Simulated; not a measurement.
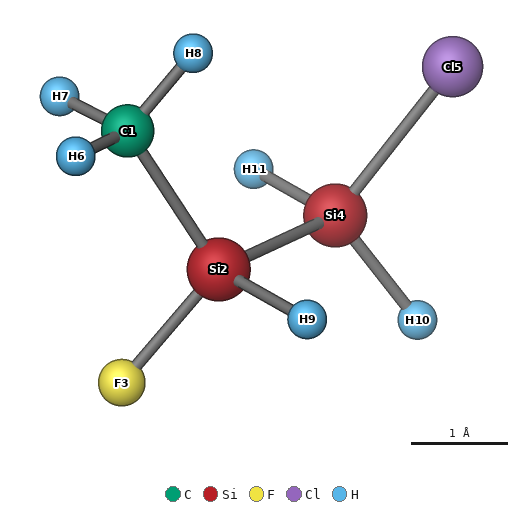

Fig. 1: The input geometry (ball-and-stick view, seen at a tilt; atoms are numbered from 1 in the order of the input). Bond lengths as drawn: Cl–Si 2.07 Å, C–H 1.09 Å, C–Si 1.86 Å, F–Si 1.61 Å, H–Si 1.48 to 1.49 Å and Si–Si 2.35 Å.

Run report: CH$_{6}$ClFSi$_{2}$, molecular dynamics (part 1 of 2)

The run: molecular dynamics of CH$_{6}$ClFSi$_{2}$, SMILES C[SiH](F)[SiH2]Cl. Method and program: RKS revPBE/6-31G*.

The geometry comes from this level: PBE0-D4/def2-TZVP. Figures and captions count atoms from 1; the log counts them from 0 in places.

Input
```yaml
crystal:
  periodic: [false, false, false]
  atoms:
    - {symbol: C, position_ang: [-1.216625, -0.616444, 1.039457]}
    - {symbol: Si, position_ang: [0.389760, 0.270649, 0.759765]}
    - {symbol: F, position_ang: [1.561185, -0.466303, 1.581651]}
    - {symbol: Si, position_ang: [0.970593, 0.283743, -1.515161]}
    - {symbol: Cl, position_ang: [-0.614072, 1.198077, -2.485140]}
    - {symbol: H, position_ang: [-1.491233, -0.595359, 2.096769]}
    - {symbol: H, position_ang: [-1.155153, -1.658186, 0.717489]}
    - {symbol: H, position_ang: [-2.011497, -0.128848, 0.468575]}
    - {symbol: H, position_ang: [0.316733, 1.671265, 1.255128]}
    - {symbol: H, position_ang: [2.197079, 1.065061, -1.813740]}
    - {symbol: H, position_ang: [1.118631, -1.080656, -2.084193]}
basis:
  gaussian: {orbitals: "6-31G*"}
hamiltonian: {xc: {name: revPBE}}
md: {timestep: 1 fs, n_steps: 50, ensemble: nve, temperature: 1000, initial_velocities: maxwell_boltzmann, seed: 98}
```

Run on 4 threads of Intel Xeon @ 2.80GHz, 23 GiB of memory available, shared host.

Command:
```bash
dft run in.yaml --threads 4 --pin off --events-out ev --progress --plain --max-ram 10444MiB
```

Output
```
Functional definition: revPBE
  name "revPBE"
  cite "Zhang & Yang, Phys. Rev. Lett. 80, 890 (1998) doi:10.1103/PhysRevLett.80.890"
  cite "Perdew, Burke & Ernzerhof, Phys. Rev. Lett. 77, 3865 (1996) doi:10.1103/PhysRevLett.77.3865"
  parameter kappa = 1.245
  parameter beta = 0.06672455060314922
  exchange = pbe_x(kappa = kappa, mu = beta*pi^2/3)
  correlation = pbe_c(beta = beta)
1198 factors; their error is unknown
mean field evaluation 1: about -32118.0142 eV, gradient 5.4e1 eV
mean field evaluation 2: about -32109.9342 eV, gradient 7.9e1 eV
mean field evaluation 4: about -32124.1838 eV, gradient 5.5e0 eV
mean field evaluation 8: about -32124.2415 eV, gradient 5.4e-2 eV
mean field evaluation 16: about -32124.1446 eV, gradient 5.9e-5 eV
mean field -32124.14462510 eV, -1180.5405404451 hartree, gradient 5.9e-5 eV, S^2 0.000000; 0 other end points of the search recorded, 0 dependent functions left out
the calculation of the forces begins
reference -32124.14467183 eV, -1180.5405421626 hartree; 33, 33 occupied and 66, 66 virtual orbitals, 1198 factors
md step     0: t =     0.00 fs  T =  1000.0 K  F+E_penalty+E_count = -32124.14462510 eV  E_kin = 1.163340 eV  conserved = -32122.98128511 eV  (26 SCF iters)
these checks for a lower state are left out or cut short: starts, cluster_reference, orbital_swaps, neighbouring_geometries, increment
1198 factors; their error is unknown
mean field -32124.05877895 eV, -1180.5373856575 hartree, gradient 1.5e-5 eV, S^2 0.000000; 0 other end points of the search recorded, 0 dependent functions left out
the calculation of the forces begins
reference -32124.05882567 eV, -1180.5373873743 hartree; 33, 33 occupied and 66, 66 virtual orbitals, 1198 factors
md step     1: t =     1.00 fs  T =   933.4 K  F+E_penalty+E_count = -32124.05877895 eV  E_kin = 1.085885 eV  conserved = -32122.97289348 eV  (29 SCF iters)
[... from here on the SCF iterations and repeated set-up lines of each step are left out, up to the last step ...]
md step     2: t =     2.00 fs  T =   812.9 K  F+E_penalty+E_count = -32123.90865543 eV  E_kin = 0.945646 eV  conserved = -32122.96300945 eV  (29 SCF iters)
md step     3: t =     3.00 fs  T =   745.3 K  F+E_penalty+E_count = -32123.83205292 eV  E_kin = 0.866980 eV  conserved = -32122.96507318 eV  (29 SCF iters)
md step     4: t =     4.00 fs  T =   717.4 K  F+E_penalty+E_count = -32123.80599018 eV  E_kin = 0.834608 eV  conserved = -32122.97138207 eV  (29 SCF iters)
md step     5: t =     5.00 fs  T =   662.2 K  F+E_penalty+E_count = -32123.74114448 eV  E_kin = 0.770334 eV  conserved = -32122.97081043 eV  (29 SCF iters)
md step     6: t =     6.00 fs  T =   578.2 K  F+E_penalty+E_count = -32123.63852547 eV  E_kin = 0.672680 eV  conserved = -32122.96584570 eV  (29 SCF iters)
md step     7: t =     7.00 fs  T =   520.5 K  F+E_penalty+E_count = -32123.56807512 eV  E_kin = 0.605461 eV  conserved = -32122.96261408 eV  (30 SCF iters)
md step     8: t =     8.00 fs  T =   528.4 K  F+E_penalty+E_count = -32123.57877836 eV  E_kin = 0.614709 eV  conserved = -32122.96406929 eV  (29 SCF iters)
md step     9: t =     9.00 fs  T =   584.1 K  F+E_penalty+E_count = -32123.64949968 eV  E_kin = 0.679555 eV  conserved = -32122.96994474 eV  (30 SCF iters)
md step    10: t =    10.00 fs  T =   617.2 K  F+E_penalty+E_count = -32123.69430507 eV  E_kin = 0.717992 eV  conserved = -32122.97631300 eV  (29 SCF iters)
md step    11: t =    11.00 fs  T =   560.2 K  F+E_penalty+E_count = -32123.62739435 eV  E_kin = 0.651738 eV  conserved = -32122.97565613 eV  (29 SCF iters)
md step    12: t =    12.00 fs  T =   436.0 K  F+E_penalty+E_count = -32123.47239122 eV  E_kin = 0.507221 eV  conserved = -32122.96516984 eV  (29 SCF iters)
md step    13: t =    13.00 fs  T =   367.7 K  F+E_penalty+E_count = -32123.38589418 eV  E_kin = 0.427703 eV  conserved = -32122.95819077 eV  (30 SCF iters)
md step    14: t =    14.00 fs  T =   428.3 K  F+E_penalty+E_count = -32123.46477077 eV  E_kin = 0.498306 eV  conserved = -32122.96646464 eV  (29 SCF iters)
md step    15: t =    15.00 fs  T =   529.1 K  F+E_penalty+E_count = -32123.59245878 eV  E_kin = 0.615581 eV  conserved = -32122.97687758 eV  (30 SCF iters)
md step    16: t =    16.00 fs  T =   545.4 K  F+E_penalty+E_count = -32123.61093080 eV  E_kin = 0.634511 eV  conserved = -32122.97642021 eV  (29 SCF iters)
md step    17: t =    17.00 fs  T =   465.6 K  F+E_penalty+E_count = -32123.51088396 eV  E_kin = 0.541673 eV  conserved = -32122.96921054 eV  (29 SCF iters)
md step    18: t =    18.00 fs  T =   368.1 K  F+E_penalty+E_count = -32123.39132616 eV  E_kin = 0.428200 eV  conserved = -32122.96312566 eV  (30 SCF iters)
md step    19: t =    19.00 fs  T =   328.6 K  F+E_penalty+E_count = -32123.34387621 eV  E_kin = 0.382329 eV  conserved = -32122.96154725 eV  (31 SCF iters)
md step    20: t =    20.00 fs  T =   368.8 K  F+E_penalty+E_count = -32123.39355195 eV  E_kin = 0.429047 eV  conserved = -32122.96450478 eV  (30 SCF iters)
md step    21: t =    21.00 fs  T =   451.6 K  F+E_penalty+E_count = -32123.49523393 eV  E_kin = 0.525348 eV  conserved = -32122.96988553 eV  (30 SCF iters)
md step    22: t =    22.00 fs  T =   513.5 K  F+E_penalty+E_count = -32123.57008788 eV  E_kin = 0.597333 eV  conserved = -32122.97275534 eV  (30 SCF iters)
md step    23: t =    23.00 fs  T =   527.1 K  F+E_penalty+E_count = -32123.58211239 eV  E_kin = 0.613185 eV  conserved = -32122.96892733 eV  (30 SCF iters)
md step    24: t =    24.00 fs  T =   537.0 K  F+E_penalty+E_count = -32123.58955797 eV  E_kin = 0.624700 eV  conserved = -32122.96485770 eV  (29 SCF iters)
md step    25: t =    25.00 fs  T =   582.8 K  F+E_penalty+E_count = -32123.64821583 eV  E_kin = 0.678005 eV  conserved = -32122.97021097 eV  (29 SCF iters)
md step    26: t =    26.00 fs  T =   611.2 K  F+E_penalty+E_count = -32123.68783135 eV  E_kin = 0.710985 eV  conserved = -32122.97684605 eV  (28 SCF iters)
md step    27: t =    27.00 fs  T =   556.9 K  F+E_penalty+E_count = -32123.62087863 eV  E_kin = 0.647869 eV  conserved = -32122.97301012 eV  (29 SCF iters)
md step    28: t =    28.00 fs  T =   461.9 K  F+E_penalty+E_count = -32123.50150543 eV  E_kin = 0.537386 eV  conserved = -32122.96411977 eV  (29 SCF iters)
md step    29: t =    29.00 fs  T =   424.7 K  F+E_penalty+E_count = -32123.45591238 eV  E_kin = 0.494056 eV  conserved = -32122.96185688 eV  (29 SCF iters)
md step    30: t =    30.00 fs  T =   476.8 K  F+E_penalty+E_count = -32123.52091158 eV  E_kin = 0.554735 eV  conserved = -32122.96617662 eV  (29 SCF iters)
md step    31: t =    31.00 fs  T =   569.2 K  F+E_penalty+E_count = -32123.63316557 eV  E_kin = 0.662200 eV  conserved = -32122.97096586 eV  (29 SCF iters)
md step    32: t =    32.00 fs  T =   634.1 K  F+E_penalty+E_count = -32123.71205299 eV  E_kin = 0.737630 eV  conserved = -32122.97442339 eV  (28 SCF iters)
md step    33: t =    33.00 fs  T =   622.9 K  F+E_penalty+E_count = -32123.69961701 eV  E_kin = 0.724702 eV  conserved = -32122.97491457 eV  (28 SCF iters)
md step    34: t =    34.00 fs  T =   537.3 K  F+E_penalty+E_count = -32123.59397900 eV  E_kin = 0.625119 eV  conserved = -32122.96885955 eV  (28 SCF iters)
md step    35: t =    35.00 fs  T =   455.1 K  F+E_penalty+E_count = -32123.49041569 eV  E_kin = 0.529452 eV  conserved = -32122.96096371 eV  (28 SCF iters)
md step    36: t =    36.00 fs  T =   462.4 K  F+E_penalty+E_count = -32123.50098555 eV  E_kin = 0.537980 eV  conserved = -32122.96300541 eV  (29 SCF iters)
md step    37: t =    37.00 fs  T =   538.7 K  F+E_penalty+E_count = -32123.59770627 eV  E_kin = 0.626653 eV  conserved = -32122.97105284 eV  (27 SCF iters)
md step    38: t =    38.00 fs  T =   593.3 K  F+E_penalty+E_count = -32123.66364954 eV  E_kin = 0.690260 eV  conserved = -32122.97338930 eV  (29 SCF iters)
md step    39: t =    39.00 fs  T =   588.6 K  F+E_penalty+E_count = -32123.65519291 eV  E_kin = 0.684722 eV  conserved = -32122.97047096 eV  (30 SCF iters)
md step    40: t =    40.00 fs  T =   552.2 K  F+E_penalty+E_count = -32123.61033596 eV  E_kin = 0.642383 eV  conserved = -32122.96795274 eV  (29 SCF iters)
md step    41: t =    41.00 fs  T =   518.2 K  F+E_penalty+E_count = -32123.57052249 eV  E_kin = 0.602866 eV  conserved = -32122.96765610 eV  (29 SCF iters)
md step    42: t =    42.00 fs  T =   498.8 K  F+E_penalty+E_count = -32123.54818948 eV  E_kin = 0.580285 eV  conserved = -32122.96790442 eV  (29 SCF iters)
md step    43: t =    43.00 fs  T =   495.4 K  F+E_penalty+E_count = -32123.54451305 eV  E_kin = 0.576283 eV  conserved = -32122.96822967 eV  (29 SCF iters)
md step    44: t =    44.00 fs  T =   502.2 K  F+E_penalty+E_count = -32123.55446177 eV  E_kin = 0.584181 eV  conserved = -32122.97028105 eV  (29 SCF iters)
md step    45: t =    45.00 fs  T =   501.6 K  F+E_penalty+E_count = -32123.55392718 eV  E_kin = 0.583495 eV  conserved = -32122.97043235 eV  (28 SCF iters)
md step    46: t =    46.00 fs  T =   499.6 K  F+E_penalty+E_count = -32123.54784669 eV  E_kin = 0.581242 eV  conserved = -32122.96660448 eV  (29 SCF iters)
md step    47: t =    47.00 fs  T =   528.6 K  F+E_penalty+E_count = -32123.58279430 eV  E_kin = 0.614932 eV  conserved = -32122.96786249 eV  (29 SCF iters)
md step    48: t =    48.00 fs  T =   567.3 K  F+E_penalty+E_count = -32123.63347315 eV  E_kin = 0.659974 eV  conserved = -32122.97349878 eV  (29 SCF iters)
md step    49: t =    49.00 fs  T =   551.3 K  F+E_penalty+E_count = -32123.61508839 eV  E_kin = 0.641361 eV  conserved = -32122.97372748 eV  (29 SCF iters)
these checks for a lower state are left out or cut short: starts, cluster_reference, orbital_swaps, neighbouring_geometries, increment
1198 factors; their error is unknown
mean field -32123.51634293 eV, -1180.5174515011 hartree, gradient 1.8e-5 eV, S^2 0.000000; 0 other end points of the search recorded, 0 dependent functions left out
the calculation of the forces begins
reference -32123.51638905 eV, -1180.5174531962 hartree; 33, 33 occupied and 66, 66 virtual orbitals, 1198 factors
1198 factors; their error is unknown
mean field evaluation 416: about -32123.5163 eV, gradient 1.9e-1 eV
mean field -32123.51634293 eV, -1180.5174515011 hartree, gradient 1.7e-5 eV, S^2 0.000000; 1 other end points of the search recorded, 0 dependent functions left out
the calculation of the forces begins
reference -32123.51638905 eV, -1180.5174531962 hartree; 33, 33 occupied and 66, 66 virtual orbitals, 1198 factors
md step    50: t =    50.00 fs  T =   471.0 K  F+E_penalty+E_count = -32123.51634293 eV  E_kin = 0.547920 eV  conserved = -32122.96842293 eV  (28 SCF iters)
```

Time and hardware: the run behind this (11 atoms in its input) took 49 s of wall time on 4 threads of Intel Xeon at 2.8 GHz. The machine was shared with other jobs. The program was a development build.
